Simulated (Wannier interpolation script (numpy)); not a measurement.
# How ZrRh turns charge current into spin current

ZrRh, cubic, space group Pm3̄m (No. 221), with a = 3.255 Å. PBE with spin–orbit coupling in the unnamed code, Wannier interpolation from 4 × 4 × 4 to 76 × 76 × 76 k-points, with Fermi occupations at 300 K. Here σ^z_xy means spin along z carried along x by a field along y, in units of (ħ/e) S/cm; papers that use ħ/2e print twice the number. In this cubic crystal one number holds for every such set of perpendicular axes, up to the sign.

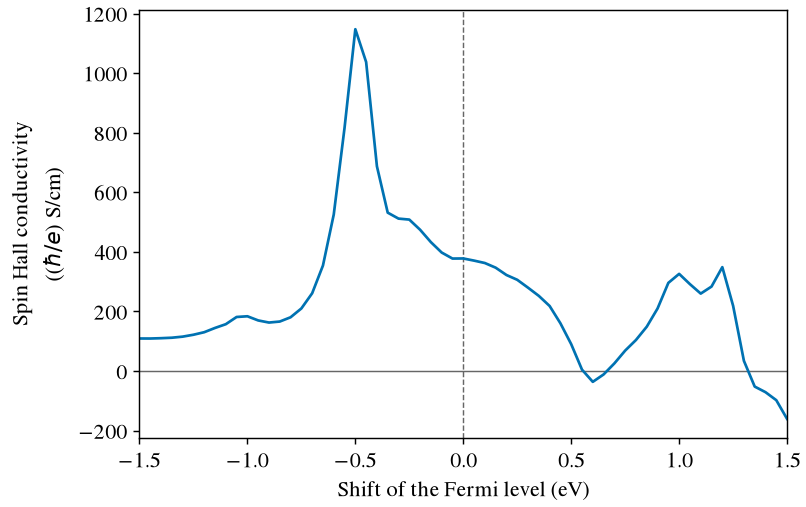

At the Fermi level the spin Hall conductivity is 378 (ħ/e) S/cm. Within 0.1 eV to either side it stays between 363 and 398 (ħ/e) S/cm. The sign changes at about +0.55, +0.65 and +1.30 eV. The curve lies farthest from zero at −0.50 eV, with 1150 (ħ/e) S/cm. Other potentials or Wannier functions can move such values by a tenth or more. Small kinks in the curve can come from the finite mesh. Moving along the axis means filling or emptying the same bands, so it only hints at what an alloy would do. The sum holds the intrinsic contribution only, without scattering. Whether ZrRh has this structure at room temperature isn't tested here.

Unless a measurement is named, the values are calculated.

Measured cost: 23 s on 4 threads of AMD EPYC 9R14 (Zen 4), shared host (Wannier interpolation script, sums over meshes up to 76×76×76, PBE, spin-orbit, ZrRh, 2 atoms, k-mesh 4×4×4, cutoff 420 eV). The earlier runs whose files it reads are not counted.
